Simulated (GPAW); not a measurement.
# Zr L₃-edge XANES of Zr on a Y site in YAlSi, part 3 of 3

Aim: near-edge spectra at the defect, next to it and farther off in Zr on a Y site in YAlSi.

GPAW 26.7.0; X-ray absorption from dipole matrix elements to empty bands, plane-wave PAW PBE.

So far. Step 5 (Spectrum with XCH, Zr atom 1): Main maxima below 26 eV (height): 1.0 eV (3.28) and 12.2 eV (0.57). At an L edge the dipole rule selects empty d (and weakly s) states on the absorber, and the strong line at the onset measures the empty part of its d band.

## Step 7: Spectrum with XCH, Si atom 9

The holes are 7.0 Å apart. The excited electron is kept in the cell, where it fills the lowest empty states and screens the hole. After the field has converged, empty bands are computed with the density fixed and the dipole matrix elements are summed.

The absorber has 4 Al at 2.64 to 2.72 Å, 1 Zr at 2.87 Å, 3 Y at 2.92 to 3.01 Å and 1 Y at 3.09 Å (9-fold; 2.9 Å from the defect atom).

xas.py reads:

```python
import numpy as np
from ase import Atoms
from ase.parallel import parprint, paropen
from gpaw import GPAW, PW, FermiDirac, Mixer, MixerDif, setup_paths
from gpaw.test import gen
setup_paths.insert(0, '.')
gen('Si', name='fch1s', xcname='PBE', corehole=(1, 0, 1), write_xml=True)
from gpaw.mpi import world
world.barrier()

atoms = Atoms('ZrY5Si6Al6',
    cell=[[-3.99476, 0, -5.7085],
     [-5.99214, -5.14915, 0],
     [-5.99214, 5.14915, 0]],
    scaled_positions=[[0.7507463, 0.7262991, 0.1068773],
     [0.7522612, 0.0557504, 0.4459348],
     [0.749212, 0.386963, 0.7775882],
     [0.2488193, 0.2783835, 0.888876],
     [0.2507531, 0.6112058, 0.2223538],
     [0.2525803, 0.9440906, 0.5546126],
     [0.7508894, 0.0125806, 0.8201661],
     [0.7532801, 0.3578411, 0.1480969],
     [0.7481949, 0.6848644, 0.4754073],
     [0.2607081, 0.9778807, 0.1814712],
     [0.2507729, 0.3166434, 0.5162642],
     [0.240756, 0.6511849, 0.8553044],
     [0.9996482, 0.9988102, 0.002018],
     [0.0011693, 0.332252, 0.3340184],
     [0.9975648, 0.6659989, 0.669105],
     [0.5038279, 0.1646338, 0.1667055],
     [0.5001407, 0.4992913, 0.5012219],
     [0.5019461, 0.8309353, 0.8342688]],
    magmoms=[0.5, 0.0, 0.0, 0.0, 0.0, 0.0, 0.0, 0.0, 0.0, 0.0, 0.0, 0.0, 0.0, 0.0, 0.0, 0.0, 0.0, 0.0],
    pbc=True)
atoms.calc = calc = GPAW(legacy_gpaw=True, mode=PW(400, force_complex_dtype=True), xc='PBE', setups={8: 'fch1s'},
    kpts={'size': (3, 2, 2), 'gamma': True}, occupations=FermiDirac(0.1),
    charge=-1, mixer=MixerDif(0.05, 8, 50), maxiter=150,
    convergence={'density': 0.0001, 'eigenstates': 1e-6}, txt='scf.txt')
energy = atoms.get_potential_energy() + calc.get_reference_energy()
ef = calc.get_fermi_level()
out = dict(energy=energy, fermi=ef, forces=atoms.get_forces().tolist(), magmoms=atoms.get_magnetic_moments().tolist())
parprint(f'all-electron energy {energy:.4f} eV, Fermi level {ef:.4f} eV')
ev = np.array([[calc.get_eigenvalues(k, s) for k in range(len(calc.get_ibz_k_points()))] for s in range(calc.get_number_of_spins())])
out['homo'], out['lumo'], out['counts'] = ev[ev < ef].max(), ev[ev > ef].min(), sorted(set((ev < ef).sum((0, 2)).tolist()))
out['filled'] = (ev[:, 0] < ef).sum(1).tolist()

from ase.units import Ha
from gpaw.xas import dipole_matrix_elements
nb = int(calc.get_number_of_electrons() / 2) + 195
top, nb = nb, nb + 8 + nb // 12
nscf = calc.fixed_density(kpts={'size': (4, 3, 3), 'gamma': True}, nbands=nb,
    convergence={'bands': top, 'eigenstates': 5e-3}, maxiter=60, txt='nscf.txt')
cell = atoms.cell.array
ops = [cell.T @ U.T @ np.linalg.inv(cell.T) for U in nscf.wfs.kd.symmetry.op_scc]
E = np.arange(-6, 28, 0.1)
fwhm = np.interp(E, [4, 25], [0.9, 3.5])
Y, X, zero, highest = 0, 0, 1e9, 1e9
for spin in range(nscf.get_number_of_spins()):
    wfs = nscf.wfs
    mine = wfs.bd.get_slice()  # this rank's bands
    A = dipole_matrix_elements(wfs.setups[8])
    eps = np.zeros((wfs.kd.nibzkpts, nb))
    d = np.zeros((3, A.shape[1], wfs.kd.nibzkpts, nb), complex)
    for kpt in wfs.kpt_u:
        if kpt.s == spin and 8 in kpt.P_ani:
            eps[kpt.k, mine] = kpt.eps_n * Ha
            d[:, :, kpt.k, mine] = (kpt.weight * wfs.nspins / 2) ** 0.5 * np.inner(A, kpt.P_ani[8])
    world.sum(eps)
    world.sum(d)
    T = np.einsum('amkn,bmkn->abkn', d, d.conj()).real
    T = sum(np.einsum('ai,ijkn,bj->abkn', R, T, R) for R in ops) / len(ops)
    empty = eps > ef
    zero, highest = min(zero, eps[empty].min()), min(highest, eps[:, top - 1].min())
    lines = [(eps, T, empty)] if spin == 0 else lines + [(eps, T, empty)]
for eps, T, empty in lines:
    f = np.einsum('aakn->akn', T).reshape(3, -1)
    x = eps.ravel() - zero
    w = np.interp(x, E, fwhm) / 2.35482
    g = np.exp(-0.5 * ((E[:, None] - x) / w) ** 2) / (w * (2 * np.pi) ** 0.5)
    Y = Y + (f * empty.ravel()) @ g.T
    X = X + (f * ~empty.ravel()) @ g.T
out.update(E=E.round(2).tolist(), xas=Y.tolist(), xes=X.tolist(), zero=zero, valid=highest - zero, nk=len(eps), nb=nb)
for i in range(0, len(E), 10):
    parprint(f'{E[i]:7.2f}', *(f'{v:10.3e}' for v in Y[:, i]))
import json
with paropen('out.json', 'w') as f:
    json.dump(out, f)
```

The run is started by

```sh
OMP_NUM_THREADS=1 mpirun -n 4 gpaw python xas.py
```

Numbers of over 12 decimals in the logs are rounded to 6 here.

Output:

```text
Input parameters:
  charge: -1
  convergence: {density: 0.0001,
                eigenstates: 1e-06}
  kpts: {gamma: True,
         size: (3, 2, 2)}
  maxiter: 150
  mixer: {backend: pulay,
          beta: 0.05,
          method: difference,
          nmaxold: 8,
          weight: 50}
  mode: {ecut: 400.0,
         force_complex_dtype: True,
         name: pw}
  occupations: {fixmagmom: False,
[...]
3s:      -0.832019    -0.832268
3p:      -0.528006    -0.528057
*d:                   -0.145245
*f:                   -0.019937
-------------------------------
all-electron energy -643550.7906 eV, Fermi level 8.0834 eV
  -6.00  1.107e-60  6.663e-61  5.990e-61
  -5.00  3.090e-44  1.795e-44  1.481e-44
  -4.00  9.421e-31  5.282e-31  3.987e-31
  -3.00  3.179e-20  1.719e-20  1.186e-20
[...]
26.00  7.000e-06  8.961e-06  7.123e-06
  27.00  7.017e-06  8.919e-06  7.066e-06
[key lines of the parts left out:]
Converged after 21 iterations.
Dipole moment: (-1.231261, -2.065007, -0.252806) |e|*Ang
Free energy:   -123.165120
Fermi level: 8.08338
```

It took 9.4 min on 4 MPI ranks of Arm Neoverse V1, shared host; peak memory 1.1 GiB.

The Si K spectrum, Si atom 9, excited-electron core hole (neutral cell) (energy from the lowest empty level; intensity scaled to a mean of 1 over the first 20 eV):

```tsv
E (eV)	isotropic	ε ∥ x	ε ∥ y	ε ∥ z
-2.0	0.00	0.00	0.00	0.00
-0.5	0.08	0.13	0.06	0.04
1.0	0.71	0.90	0.49	0.72
2.5	0.98	1.18	0.98	0.79
4.0	1.50	1.32	1.43	1.74
5.5	1.47	1.38	1.67	1.37
7.0	1.30	1.32	1.13	1.46
8.5	1.24	1.19	1.35	1.17
10.0	1.02	1.05	1.05	0.95
11.5	0.95	1.08	0.88	0.90
13.0	0.83	1.04	0.65	0.80
14.5	0.77	0.90	0.64	0.77
16.0	0.77	0.82	0.71	0.77
17.5	0.77	0.77	0.74	0.78
19.0	0.80	0.70	0.84	0.84
20.5	0.82	0.73	0.86	0.88
22.0	0.82	0.69	0.87	0.91
23.5	0.81	0.68	0.92	0.84
25.0	0.79	0.71	0.92	0.75
```

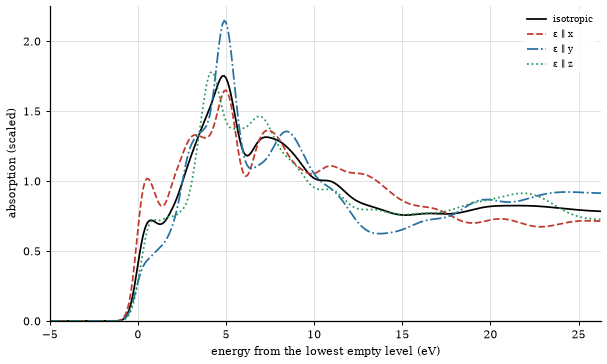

The Si K edge, Si atom 9, excited-electron core hole (neutral cell): main maxima at 4.9, 7.3 and 21.4 eV.

Main maxima below 24 eV (height): 4.9 eV (1.75), 7.3 eV (1.31) and 21.4 eV (0.82). A K edge sees empty p states on the absorber.

The total-energy difference is 1835.65 eV. The tabulated edge of the element is 1839 eV. The functional leaves an error of a few eV in such absolute values.

## Step 8: Spectrum with XCH, Si atom 11

The holes are 7.0 Å apart. The excited electron is kept in the cell, where it fills the lowest empty states and screens the hole. After the field has converged, empty bands are computed with the density fixed and the dipole matrix elements are summed.

The absorber has 2 Al at 2.66 Å, 2 Al at 2.66 Å, 2 Y at 2.91 Å and 3 Y at 3.03 Å (9-fold; 5.0 Å from the defect atom).

xas.py: that of step 7 with these lines changed.

```diff
@@ -34,3 +34,3 @@
     pbc=True)
-atoms.calc = calc = GPAW(legacy_gpaw=True, mode=PW(400, force_complex_dtype=True), xc='PBE', setups={8: 'fch1s'},
+atoms.calc = calc = GPAW(legacy_gpaw=True, mode=PW(400, force_complex_dtype=True), xc='PBE', setups={10: 'fch1s'},
     kpts={'size': (3, 2, 2), 'gamma': True}, occupations=FermiDirac(0.1),
@@ -60,3 +60,3 @@
     mine = wfs.bd.get_slice()  # this rank's bands
-    A = dipole_matrix_elements(wfs.setups[8])
+    A = dipole_matrix_elements(wfs.setups[10])
     eps = np.zeros((wfs.kd.nibzkpts, nb))
@@ -64,5 +64,5 @@
     for kpt in wfs.kpt_u:
-        if kpt.s == spin and 8 in kpt.P_ani:
+        if kpt.s == spin and 10 in kpt.P_ani:
             eps[kpt.k, mine] = kpt.eps_n * Ha
-            d[:, :, kpt.k, mine] = (kpt.weight * wfs.nspins / 2) ** 0.5 * np.inner(A, kpt.P_ani[8])
+            d[:, :, kpt.k, mine] = (kpt.weight * wfs.nspins / 2) ** 0.5 * np.inner(A, kpt.P_ani[10])
     world.sum(eps)
```

Output:

```text
Input parameters:
  charge: -1
  convergence: {density: 0.0001,
                eigenstates: 1e-06}
  kpts: {gamma: True,
         size: (3, 2, 2)}
  maxiter: 150
  mixer: {backend: pulay,
          beta: 0.05,
          method: difference,
          nmaxold: 8,
          weight: 50}
  mode: {ecut: 400.0,
         force_complex_dtype: True,
         name: pw}
  occupations: {fixmagmom: False,
[...]
3s:      -0.832019    -0.832268
3p:      -0.528006    -0.528057
*d:                   -0.145245
*f:                   -0.019937
-------------------------------
all-electron energy -643550.9171 eV, Fermi level 8.0787 eV
  -6.00  9.847e-61  1.144e-60  2.266e-61
  -5.00  3.011e-44  2.825e-44  6.544e-45
  -4.00  1.005e-30  7.658e-31  2.095e-31
  -3.00  3.681e-20  2.313e-20  7.503e-21
[...]
26.00  6.944e-06  8.690e-06  6.753e-06
  27.00  6.842e-06  8.464e-06  6.461e-06
[key lines of the parts left out:]
Converged after 21 iterations.
Dipole moment: (-0.994874, -1.922744, -0.215209) |e|*Ang
Free energy:   -123.285789
Fermi level: 8.07873
```

Wall time 10 min (4 MPI ranks); peak memory 1.1 GiB; 40 min of CPU time.

The Si K spectrum, Si atom 11, excited-electron core hole (neutral cell) (energy from the lowest empty level; intensity scaled to a mean of 1 over the first 20 eV):

```tsv
E (eV)	isotropic	ε ∥ x	ε ∥ y	ε ∥ z
-2.0	0.00	0.00	0.00	0.00
-0.5	0.09	0.15	0.07	0.04
1.0	0.62	0.75	0.43	0.67
2.5	0.91	1.16	0.79	0.78
4.0	1.52	1.36	1.28	1.93
5.5	1.63	1.52	1.94	1.42
7.0	1.27	1.20	1.23	1.39
8.5	1.26	1.23	1.41	1.14
10.0	1.03	1.05	1.10	0.93
11.5	0.99	1.17	0.90	0.90
13.0	0.86	1.10	0.65	0.83
14.5	0.78	0.93	0.62	0.79
16.0	0.76	0.84	0.67	0.79
17.5	0.76	0.78	0.72	0.79
19.0	0.81	0.71	0.85	0.87
20.5	0.86	0.75	0.89	0.93
22.0	0.87	0.72	0.94	0.96
23.5	0.86	0.71	0.99	0.87
25.0	0.80	0.73	0.94	0.75
```

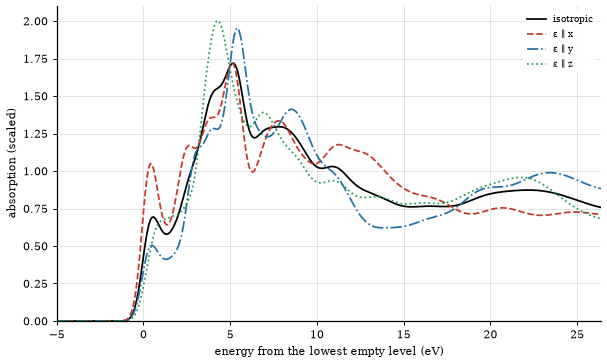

The Si K edge, Si atom 11, excited-electron core hole (neutral cell): main maxima at 5.2, 7.8 and 22.2 eV.

Main maxima below 24 eV (height): 0.6 eV (0.69), 5.2 eV (1.72), 7.8 eV (1.29) and 22.2 eV (0.87). 

The total-energy difference is 1835.52 eV.

## Step 9: Site by site

```tsv
atom	surroundings	onset shift (eV)	energy of the highest intensity below 24 eV
9	4 Al at 2.64 to 2.72 Å, 1 Zr at 2.87 Å, 3 Y at 2.92 to 3.01 Å and 1 Y at 3.09 Å (9-fold; 2.9 Å from the defect atom)	+0.00	4.9
11	2 Al at 2.66 Å, 2 Al at 2.66 Å, 2 Y at 2.91 Å and 3 Y at 3.03 Å (9-fold; 5.0 Å from the defect atom)	-0.13	5.2
```

On one energy scale, from the first site's zero:

```tsv
E (eV)	atom 9	atom 11
-2.0	0.00	0.00
-1.0	0.00	0.01
0.0	0.40	0.53
1.0	0.71	0.59
2.0	0.82	0.75
3.0	1.17	1.14
4.0	1.50	1.54
5.0	1.74	1.72
6.0	1.21	1.26
7.0	1.30	1.28
8.0	1.29	1.29
9.0	1.17	1.16
10.0	1.02	1.02
11.0	1.00	1.02
12.0	0.90	0.92
13.0	0.83	0.85
14.0	0.79	0.80
15.0	0.76	0.76
16.0	0.77	0.76
17.0	0.77	0.76
18.0	0.77	0.77
19.0	0.80	0.82
20.0	0.82	0.85
21.0	0.82	0.87
22.0	0.82	0.87
23.0	0.82	0.87
24.0	0.81	0.84
25.0	0.79	0.80
26.0	0.79	0.76
```

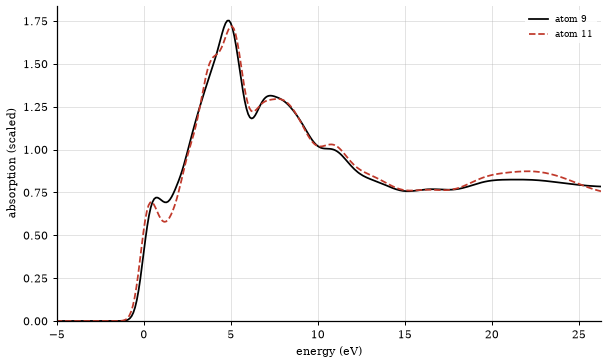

The sites' spectra.

## Step 10: What came out

```yaml
absorber_and_edge: Zr L₃, atom 1 of the ground-state input (counted from 1)
surroundings: 2 Si at 2.87 Å, 2 Si at 2.94 Å, 1 Si at 2.95 Å and 4 Al at 3.12 Å (9-fold; the defect atom itself)
highest_intensity_below_24_ev: 1.0 eV above the zero, height 3.28
```

**Reading.** The Zr L₃ edge of atom 1, with 2 Si at 2.87 Å, 2 Si at 2.94 Å, 1 Si at 2.95 Å and 4 Al at 3.12 Å (9-fold; the defect atom itself), has its highest intensity of the first 24 eV at 1.0 eV above the zero, 3.3 times the mean level of the first 20 eV (Gaussian full width 1.57 eV up to 4 eV, rising linearly to 3.5 eV at 25 eV). The Si K spectra of the 2 sites differ in shape by up to 5 % r.m.s. after the best shift, and their zeros spread over 0.13 eV. At the Zr L₃ edge of atom 1 polarisation matters most near 1.6 eV, where the curves differ by 0.5 on this scale. The hole lies in one spin channel, while the script sums the empty states of both and takes the lower zero; where the two channels are split, this blurs and shifts the curve. Only the L₃ part is meant: spin–orbit coupling of the core level isn't computed and the L₂ copy isn't added. The script folds with a Gaussian, whereas the core hole's own line is a Lorentzian, so the onset is too steep and the first peak too high. The starting moments shrank to 0.00 μB or less, so this is hardly a magnetic state. In so small a cell the defects form an ordered array, and no site is far from one. The mesh is coarse (0.29 Å⁻¹ between points), so small maxima may be mesh ripples. Lifetime broadening is put in by hand, and intensities beyond about 20 eV depend on it and on the partial waves; weight that the partial waves miss at high energy is lost.

[Banner, clock and machine lines of the logs are left out without a mark of their own.]

[Logs are printed without paths, hosts, clocks, repeated set-up lines and the standing remarks that a program may print on its own settings, such as how far it seeks lower states.]

[Hosts, paths, dates, database ids (printed as entryN), source tags and the programs' standing remarks are cut or masked in the printed files.]

[Lists of maxima count a maximum above −3 eV only where it reaches 4 % of the highest in the window and stands out from its surroundings by 2 % of it (1.5 % where it reaches 55 %); shoulders and weaker maxima are passed over, and of the rest the first, up to two pre-edge ones and the few strongest are named.]
